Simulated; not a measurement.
# SiGe: energy landscapes

This session takes SiGe and sets out to disturb the structure and relax it again and break the symmetry and see whether a relaxation comes back.

Method: DFT PBEsol, scalar-relativistic, plane waves, PAW.

1 further run of the same task is left out (set aside as unsound or not needed).

## Step 1: The structure to begin with

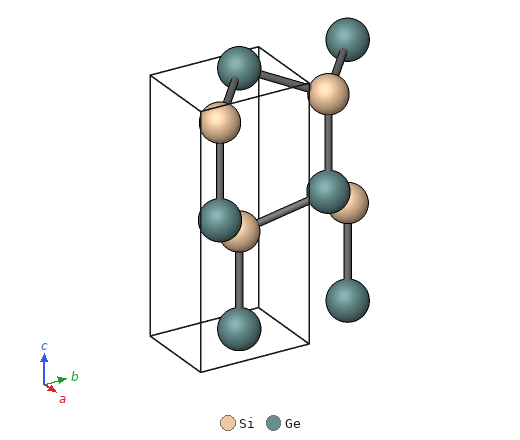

The starting structure, seen slightly off an axis (silicon light orange, germanium teal). 1×2×1 cells are drawn. Atoms on the faces are drawn again on the opposite ones.

Coordinates:

```
Si Ge
1.0
     3.90060    0.00000    0.00000
    -1.95030    3.37802    0.00000
     0.00000    0.00000    6.44339
Si Ge
2 2
Cartesian
  1.9503 1.1260 5.6350
  0.0000 2.2520 2.4133
  1.9503 1.1260 3.2246
  0.0000 2.2520 0.0029
```

It goes back to an entry of the Materials Project, which need not be the stable form.

It is the result of an earlier relaxation at this level (volume 21.22 Å³/atom; gap on the mesh: 0.35 eV).

## Step 2: Zero of the scan

Contents of input.yaml:

```yaml
crystal:
  lattice:
    - [3.9005969052, 0.0, 0.0]
    - [-1.9502984526, 3.3780160099, 0.0]
    - [0.0, 0.0, 6.4433927746]
  atoms:
    - { symbol: Si, position: [0.6666666667, 0.3333333333, 0.8745463425] }
    - { symbol: Si, position: [0.3333333333, 0.6666666667, 0.3745463425] }
    - { symbol: Ge, position: [0.6666666667, 0.3333333333, 0.5004526575] }
    - { symbol: Ge, position: [0.3333333333, 0.6666666667, 0.0004526575] }
basis:
  ecutwfc: 420
kpoints:
  mp_grid: { grid: [6, 6, 4] }
hamiltonian:
  xc: pbesol
scf:
  occupations: { method: gaussian, width: 0.03 }
output:
  forces: true
  stress: true
  eigenvalues: true
```

Run with:

```console
$ dft run input.yaml --threads 1 --pin off --max-ram 2560MiB --backend cpu --events-out ev --progress --plain --runs-dir out
```

What it wrote, shortened:

```text
Warning: RAYON_NUM_THREADS=1 ignored (pool sized by the plan → 1); use --threads N
[...]
Pseudopotentials: kind: paw
Pseudopotential: Si, paw, valence charge 4, recommended cutoff 420 eV (normal), Si.paw
Pseudopotential: Ge, paw, valence charge 14, recommended cutoff 420 eV (normal), Ge.paw
Functional definition: PBEsol
[...]
Crystal: 4 atoms, lattice volume = 84.900 Å³
Basis set: ecut = 420 eV, 1677 PW (Γ), exchange–correlation on 54×54×90 points (8 copies of the dense FFT grid, shifted against one another)
Bands: 22, of which v1, the nominal top of the filled ones, is band 18 counted from 1 (17 counted from 0)
Symmetry: 12 space group operations
Space group: P63mc (ITA 186), of the structure as read, at distance tolerance 4.4e-5 Å
[...]
SCF iter   7: F=-9749.833171 eV  HF=-9749.833171 eV  |F-HF|=1.05e-8  |Δ(HF+E_count)|=   1.80e-7  Δρ=5.70e-6  dr2=1.38e-8  ethr=2.78e-10  ⟨swp⟩=4.6  Hψ=1698  notcnv=0
[...]
SCF converged after 7 iterations
Free energy (F): -9749.833171 eV
[...]
E sigma→0 (E₀):  -9749.833171 eV
Fermi energy:    7.825678 eV
[...]
--- Forces (eV/Å), atoms counted from 1 ---
  atom   1  Si     0.00000000     0.00000000     0.00532202
  atom   2  Si     0.00000000    -0.00000000     0.00532202
  atom   3  Ge     0.00000000     0.00000000    -0.00531994
  atom   4  Ge     0.00000000    -0.00000000    -0.00531994
[...]
--- Stress (GPa, compression-positive) ---
        0.108817      -0.000000       0.000000
        0.000000       0.108817       0.000000
        0.000000       0.000000      -0.177984
  P = ⅓ Tr σ = 0.0132 GPa (0.132 kbar)
--- Band table (eV; the first three rows and the last of 21) ---
[... band rows left out ...]
[...]
```

It took 1.9 s on 1 thread of Intel Xeon 6975P-C (Granite Rapids), shared host; peak memory 0.36 GiB.

Reference values: F = -9749.8332 eV; pressure 0.01 GPa; largest force 0.005 eV/Å; gap on the mesh 0.34 eV.

## Step 3: The disturbance

All atoms moved at random, sigma 0.05 Å a component. Displacements in the unstrained cell, with the mean shift removed:

| atom | ux (Å) | uy (Å) | uz (Å) |
| --- | --- | --- | --- |
| Si1 | -0.052 | 0.057 | 0.012 |
| Si2 | -0.057 | -0.011 | 0.058 |
| Ge3 | 0.077 | -0.081 | -0.069 |
| Ge4 | 0.033 | 0.035 | 0.000 |

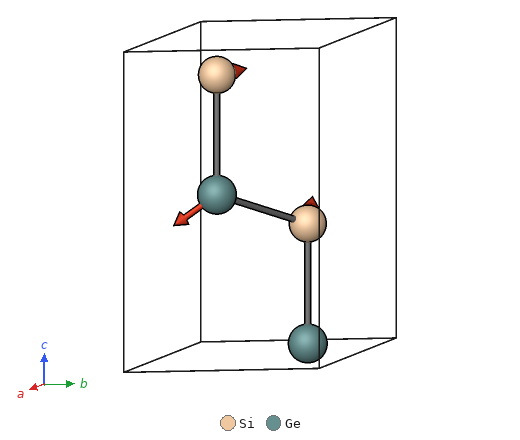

The displacements as arrows, enlarged. Each atom of the cell is drawn once.

## Step 4: The disturbed cell, one point

Contents of input.yaml:

```yaml
crystal:
  lattice:
    - [3.9005969052, 0.0, 0.0]
    - [-1.9502984526, 3.3780160099, 0.0]
    - [0.0, 0.0, 6.4433927746]
  atoms:
    - { symbol: Si, position: [0.6616949706, 0.3502461793, 0.8763853081] }
    - { symbol: Si, position: [0.3171005694, 0.6633214152, 0.3834903791] }
    - { symbol: Ge, position: [0.6743169201, 0.309324431, 0.4896700344] }
    - { symbol: Ge, position: [0.3468875399, 0.6771079745, 0.0004522784] }
basis:
  ecutwfc: 420
kpoints:
  mp_grid: { grid: [6, 6, 4] }
hamiltonian:
  xc: pbesol
scf:
  occupations: { method: gaussian, width: 0.03 }
output:
  forces: true
  stress: true
  eigenvalues: true
```

Run with:

```console
$ dft run input.yaml --threads 1 --pin off --max-ram 2560MiB --backend cpu --events-out ev --progress --plain --runs-dir out
```

What it wrote, shortened:

```text
Warning: RAYON_NUM_THREADS=1 ignored (pool sized by the plan → 1); use --threads N
[...]
Pseudopotentials: kind: paw
Pseudopotential: Si, paw, valence charge 4, recommended cutoff 420 eV (normal), Si.paw
Pseudopotential: Ge, paw, valence charge 14, recommended cutoff 420 eV (normal), Ge.paw
Functional definition: PBEsol
[...]
Crystal: 4 atoms, lattice volume = 84.900 Å³
[...]
  atom   1  Si     1.13817927    -0.44114529    -0.53907281
  atom   2  Si     1.57252100    -0.71718151    -1.14734234
  atom   3  Ge    -1.59781829     0.81598619     1.29838878
  atom   4  Ge    -1.11287101     0.34233585     0.38802841
[...]
--- Stress (GPa, compression-positive) ---
        1.482697       1.193401      -2.256139
        1.193401       3.239290       0.934308
       -2.256139       0.934308      -2.614938
  P = ⅓ Tr σ = 0.7023 GPa (7.023 kbar)
--- Band table (eV; the first three rows and the last of 76) ---
[... band rows left out ...]
[...]
```

It took 6.4 s on 1 thread of Intel Xeon 6975P-C (Granite Rapids), shared host; peak memory 0.42 GiB.

(Part 1 of 3 ends here.)
